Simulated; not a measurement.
**Single-point calculation of SbPt7**

SbPt7 (8 atoms in the cell), computed with DFT PBE, scalar-relativistic, plane waves, PAW, no spin polarisation.

The structure derives from a Materials Project entry. It belongs to a series of runs on one base structure; here: structure listed in a database for this formula (Fm-3m, No. 225).

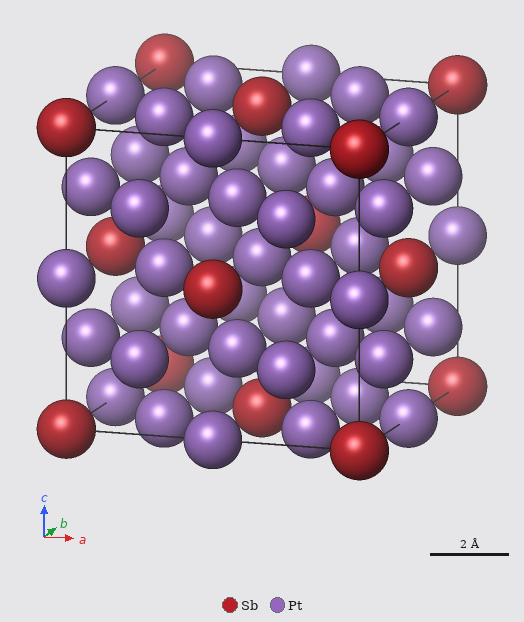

**Figure 1.** The input geometry (spheres-only view of the cell 4 times as large as that of the calculation, set on its symmetry axes, seen slightly off an axis).

Input:
```yaml
crystal:
  lattice:
    - [0.0, 3.9950009045, 3.9950009045]
    - [3.9950009045, 0.0, 3.9950009045]
    - [3.9950009045, 3.9950009045, 0.0]
  atoms:
    - { symbol: Sb, position: [0.0, 0.0, 0.0] }
    - { symbol: Pt, position: [0.5, 0.5, 0.5] }
    - { symbol: Pt, position: [0.0, 0.5, 0.0] }
    - { symbol: Pt, position: [0.5, 0.0, 0.0] }
    - { symbol: Pt, position: [0.0, 0.5, 0.5] }
    - { symbol: Pt, position: [0.5, 0.0, 0.5] }
    - { symbol: Pt, position: [0.0, 0.0, 0.5] }
    - { symbol: Pt, position: [0.5, 0.5, 0.0] }
basis:
  ecutwfc: 420
kpoints:
  mp_grid: { grid: [4, 4, 4] }
hamiltonian:
  xc: pbe
scf:
  occupations: { method: gaussian, width: 0.1 }
  lower_state_search: "off"
output:
  forces: true
  stress: true
  eigenvalues: true
```

Hardware: 1 thread of Arm Neoverse V1, 112 GiB of memory available, shared host.

Launched with:
```bash
dft run input.yaml --threads 1 --pin off --max-ram 2560MiB --backend cpu --events-out ev --progress --plain --runs-dir out
```

Log:
```
Engine: dft, aarch64-unknown-linux-gnu
Pseudopotentials: kind: paw
Pseudopotential: Sb, paw, valence charge 15, recommended cutoff 420 eV (normal), Sb.paw
Pseudopotential: Pt, paw, valence charge 18, recommended cutoff 420 eV (normal), Pt.paw
Functional definition: PBE
  parameter kappa = 0.804
  parameter beta = 0.06672455060314922
  exchange = pbe_x(kappa = kappa, mu = beta*pi^2/3)
  correlation = pbe_c(beta = beta)
Crystal: 8 atoms, lattice volume = 127.521 Å³
Basis set: ecut = 420 eV, 2445 PW (Γ), exchange–correlation on 80×80×80 points (8 copies of the dense FFT grid, shifted against one another)
Bands: 85, of which v1, the nominal top of the filled ones, is band 71 counted from 1 (70 counted from 0)
Symmetry: 48 space group operations
Space group: Fm-3m (ITA 225), of the structure as read, at distance tolerance 5.0e-5 Å
k-points: 8 of 64
Non-local potential: Sb, projectors of the file, l = 0: 2, l = 1: 2, l = 2: 2, l = 3: 2
Non-local potential: Pt, projectors of the file, l = 0: 3, l = 1: 2, l = 2: 2, l = 3: 1
PAW form: soft (Blöchl's): semilocal exchange-correlation on the pseudo side does not see the compensation charge
PAW one-centre angular grid: Sb, 590 points (default); XC on 64 Gauss nodes
PAW one-centre angular grid: Pt, 590 points (default); XC on 64 Gauss nodes
Initial density: superposition of atomic densities (neutral atoms: chi_scale 0, normalization atom), corrected by the library's trained network
Initial wavefunctions: pseudopotential atomic-orbital guess
Functional: x = pbe(κ = 0.804, μ = 0.2195149727645171), c = pbe(β = 0.06672455060314922)
SCF iter   1: F=—  HF=-94146.405006 eV  |F-HF|=—  |Δ(HF+E_count)|=         —  Δρ=5.63e-3  dr2=5.17e-2  ethr=1.77e-3  ⟨swp⟩=5.4  Hψ=2401  notcnv=0  defer=10
preconditioner: auto → Kerker (q_TF=auto, 2.774 Å⁻¹)  [metal: Δε(μ)=0.044 eV  Ē_g=11.608 eV  σ=0.100 eV  W_gap=0.24  n_scr=58 (ndim 8)  ℏωp=30.3 eV  f_vac=0.000  D(μ)=7.36/eV (n_scr^D=64)]
SCF iter   2: F=—  HF=-94146.402595 eV  |F-HF|=—  |Δ(HF+E_count)|=   2.41e-3  Δρ=3.28e-3  dr2=2.42e-2  ethr=3.67e-5  ⟨swp⟩=1.8  Hψ=810  notcnv=0  defer=13
SCF iter   3: F=—  HF=-94146.398055 eV  |F-HF|=—  |Δ(HF+E_count)|=   4.54e-3  Δρ=6.57e-4  dr2=1.12e-3  ethr=1.71e-5  ⟨swp⟩=2.0  Hψ=850  notcnv=0  defer=13
SCF iter   4: F=—  HF=-94146.397724 eV  |F-HF|=—  |Δ(HF+E_count)|=   3.30e-4  Δρ=1.43e-4  dr2=2.16e-5  ethr=7.97e-7  ⟨swp⟩=2.0  Hψ=894  notcnv=0  defer=13
SCF iter   5: F=—  HF=-94146.397716 eV  |F-HF|=—  |Δ(HF+E_count)|=   8.28e-6  Δρ=3.14e-5  dr2=8.56e-7  ethr=1.53e-8  ⟨swp⟩=2.0  Hψ=897  notcnv=0  defer=13
SCF iter   6: F=-94146.397716 eV  HF=-94146.397716 eV  |F-HF|=3.09e-8  |Δ(HF+E_count)|=   9.72e-8  Δρ=7.98e-6  dr2=6.52e-8  ethr=7.09e-11  ⟨swp⟩=9.9  Hψ=3033  notcnv=0
SCF 1 converged in 6 iterations: F = -94146.397716 eV  dr2 = 6.52e-8
  greatest PAW one-centre occupation: 1.000 electrons in one spin orbital (limit 2), on the Pt atom at site 1 (counted from 0), in its partial waves of l = 0
```

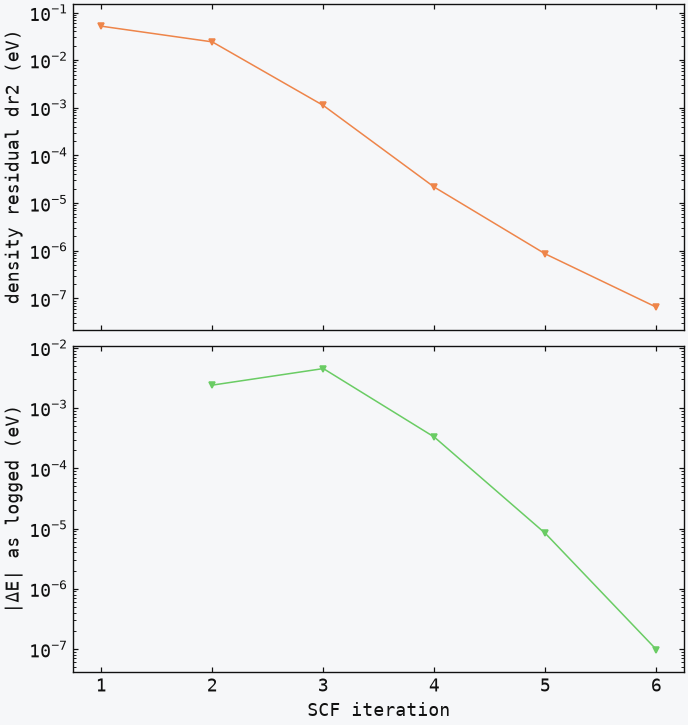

**Figure 2.** Convergence of the self-consistent field: density residual dr2 and size of the energy change against the SCF iteration. The residual falls at every step.

```
SCF converged after 6 iterations
Free energy (F): -94146.397716 eV
Harris-Foulkes:  -94146.397716 eV  (|F-HF|=3.09e-8)
Internal energy: -94146.358389 eV  (E = F + TS)
E sigma→0 (E₀):  -94146.378052 eV
Entropy (-TS):   -0.039328 eV (-4.916 meV/atom)
Fermi energy:    22.021494 eV
--- Per-component energies (eV) ---
  E_band       = -1065.999057
  E_kinetic    = 4678.924510
  E_local      = -11824.783579  (includes V_loc(G=0)·N_el)
  E_nonlocal   = 1765.881230
  E_hartree    = 4526.815247
  E_xc         = -1973.632316
  E_vxc        = -2219.954544  (∫ρ·V_xc dr)
  E_paw        = -70757.399743  (= ΣΔE_a)
  E_vpaw       = -2519.703463  (= ΣTr[D̂ρ^β])
  E_aug_tail   = 0.001396  (compensation charges beyond the density's cutoff)
  E_ewald      = -20562.165134
  E_smearing   = -0.039328  (= −TS)
  E_closure    = 0.000000  (closes the sum)
  Σ components = -94146.397716   (vs F -94146.397716, Δ=0.00e0)
--- Forces (eV/Å), atoms counted from 1 ---
  atom   1  Sb    -0.00000000     0.00000000    -0.00000000
  atom   2  Pt     0.00000000     0.00000000    -0.00000000
  atom   3  Pt     0.00000000    -0.00000000    -0.00000000
  atom   4  Pt     0.00000000     0.00000000     0.00000000
  atom   5  Pt     0.00000000    -0.00000000     0.00000000
  atom   6  Pt     0.00000000     0.00000000     0.00000000
  atom   7  Pt     0.00000000    -0.00000000    -0.00000000
  atom   8  Pt     0.00000000    -0.00000000     0.00000000
  max |Σ_I F_I| component: 7.54e-28 eV/Å
--- Stress (GPa, compression-positive) ---
        4.815383       0.000000      -0.000000
       -0.000000       4.815383       0.000000
       -0.000000      -0.000000       4.815383
  P = ⅓ Tr σ = 4.8154 GPa (48.154 kbar)
--- Band table (eV; the first three rows and the last of 8) ---
  k-point 0: bands = ["-76.3649", "-76.3469", "-76.3469", "-76.3469", "-76.3384", "-76.3384", "-76.2579", "-30.7956", "-30.7743", "-30.7743", "-30.7743", "-30.7431", "-30.7431", "-30.7431", "-30.6131", "-30.6131", "-30.6131", "-30.5003", "-30.5003", "-30.5003", "-30.4648", "-30.4648", "-30.4631", "-30.4631", "-30.4631", "-30.3755", "-30.3755", "-30.3755", "-8.0948", "-8.0948", "-8.0948", "-8.0842", "-8.0842", "9.3804", "13.7075", "15.2579", "15.2579", "15.2579", "15.2866", "15.6519", "15.6519", "16.1261", "16.1261", "16.1261", "18.2096", "18.2096", "18.2096", "18.2477", "18.2477", "18.2477", "18.4049", "18.4049", "18.4049", "19.1645", "19.1645", "19.3158", "19.3158", "19.3158", "20.6545", "20.6545", "21.4441", "21.7847", "21.8462", "21.8462", "21.8462", "21.9452", "21.9452", "22.0851", "22.1445", "22.1445", "22.1445", "22.2997", "22.2997", "22.2997", "22.8505", "22.8505", "22.8505", "26.4601", "26.4601", "26.4601", "28.9672", "29.0520", "29.0520", "30.3456", "30.3456"]
  k-point 1: bands = ["-76.3621", "-76.3494", "-76.3456", "-76.3456", "-76.3397", "-76.3397", "-76.2582", "-30.7794", "-30.7565", "-30.7523", "-30.7523", "-30.7160", "-30.7160", "-30.7087", "-30.6255", "-30.6255", "-30.6060", "-30.5267", "-30.5058", "-30.5058", "-30.4901", "-30.4901", "-30.4704", "-30.4641", "-30.4641", "-30.4205", "-30.3821", "-30.3821", "-8.0930", "-8.0930", "-8.0927", "-8.0829", "-8.0829", "9.7665", "13.9011", "15.0364", "15.5333", "15.5333", "15.5993", "15.9002", "15.9002", "16.0626", "16.3439", "16.3439", "17.2968", "17.7780", "17.7780", "18.0964", "18.0964", "18.1296", "18.6054", "18.6054", "18.6210", "19.1959", "19.2894", "19.2894", "19.6165", "19.6165", "19.9684", "20.2598", "20.2598", "20.5431", "20.5431", "20.7469", "21.1625", "21.3997", "21.3997", "21.8768", "22.0683", "22.0683", "22.0915", "22.0915", "22.1120", "23.5571", "23.9346", "23.9346", "24.1252", "26.6658", "26.6658", "28.4339", "28.7930", "28.9648", "28.9648", "30.9386", "31.1827"]
  k-point 2: bands = ["-76.3559", "-76.3554", "-76.3427", "-76.3427", "-76.3427", "-76.3427", "-76.2584", "-30.7772", "-30.7222", "-30.7183", "-30.7183", "-30.6907", "-30.6907", "-30.6408", "-30.6325", "-30.6325", "-30.5980", "-30.5720", "-30.5474", "-30.5474", "-30.4968", "-30.4968", "-30.4824", "-30.4785", "-30.4624", "-30.4624", "-30.3893", "-30.3893", "-8.0916", "-8.0916", "-8.0905", "-8.0812", "-8.0812", "10.3042", "13.4238", "15.4477", "15.5941", "15.5941", "15.6516", "16.5173", "16.6000", "16.6000", "16.7059", "16.7059", "17.1985", "17.6455", "17.7502", "17.7502", "17.7932", "17.7932", "18.2082", "18.5762", "18.6562", "18.6562", "18.7298", "18.7298", "19.6758", "19.6758", "19.7272", "19.7274", "19.7274", "19.7724", "20.2784", "20.2784", "20.3592", "20.4890", "20.4890", "21.9313", "22.0178", "22.0625", "22.0625", "22.6731", "22.6731", "24.2251", "24.2251", "24.7031", "25.8194", "27.0546", "27.4643", "27.4643", "27.6363", "27.6363", "30.9006", "32.0977", "32.0977"]
  k-point 7: bands = ["-76.3529", "-76.3529", "-76.3473", "-76.3469", "-76.3409", "-76.3409", "-76.2586", "-30.7383", "-30.7003", "-30.7003", "-30.6981", "-30.6844", "-30.6381", "-30.6340", "-30.6340", "-30.6254", "-30.5965", "-30.5922", "-30.5922", "-30.5770", "-30.5392", "-30.4912", "-30.4858", "-30.4858", "-30.4735", "-30.4294", "-30.4294", "-30.4051", "-8.0906", "-8.0906", "-8.0870", "-8.0817", "-8.0807", "10.6573", "14.3217", "14.3217", "14.7586", "16.3214", "16.5750", "16.5750", "16.9022", "16.9851", "17.0676", "17.0676", "17.1753", "17.2316", "17.5126", "17.5126", "17.7420", "17.7622", "17.9211", "17.9211", "18.4066", "18.4353", "18.7400", "18.8940", "18.8940", "19.8092", "19.8092", "19.9578", "19.9651", "19.9927", "19.9927", "20.0160", "20.1450", "20.1450", "20.7949", "21.2886", "21.3137", "21.3733", "21.7673", "21.7673", "23.2537", "23.8882", "24.3852", "24.3852", "27.3366", "27.3366", "27.9977", "28.4073", "28.4309", "30.8572", "30.8572", "31.2419", "31.2720"]
```

Results in brief:

| quantity | value |
| --- | --- |
| outcome | converged |
| space group (tolerance 0.01 Å) | Fm-3m (225) |
| electrons treated | 141 |
| free energy | −94146.3977 eV |
| Fermi energy | 22.021 eV |
| gap on the k-point mesh | none (metallic) |
| pressure | 4.82 GPa |
| largest force (length of the vector) | under 0.001 eV/Å |
| wall time | 5.4 s |
| peak memory | 0.41 GiB |

Remarks:

Spin–orbit coupling is left out, which matters for Pt.
